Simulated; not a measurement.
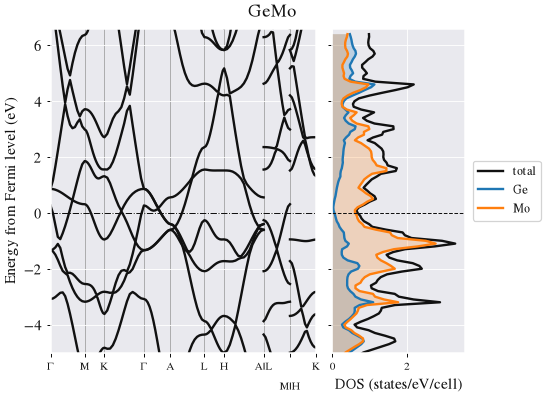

Band structure and density of states. Energies are counted from the Fermi level. The partial curves are projected on Löwdin-orthogonalised atomic shells.

System: GeMo, space group P-6m2 (No. 187), 2 atoms in the cell.

Level of theory: DFT r2SCAN, scalar-relativistic, plane waves, PAW, no spin polarisation, 18×18×16 k mesh, 500 eV cutoff, Gaussian smearing of 0.1 eV.

Metal, semiconductor or insulator?

A metal: 2 bands cross the Fermi level along this path.

On which lines of the path do bands cross the Fermi level?

Bands cross the Fermi level on Γ–M, M–K, K–Γ, Γ–A, A–L, H–A and L–M, and not on L–H and H–K.

What is the density of states at the Fermi level?

The density of states at the Fermi level is about 0.72 per eV and cell (mean within 0.25 eV), or 0.36 per atom.

The structure is an invented one, so it need not be a known or stable phase.

Run time: the r2SCAN single point behind this (2 atoms in its input) took 49 s of wall time on one thread of AMD EPYC 9R45 (Zen 5), with a peak memory of 0.68 GiB. The host was shared, so the time is rough. The program was a development build.
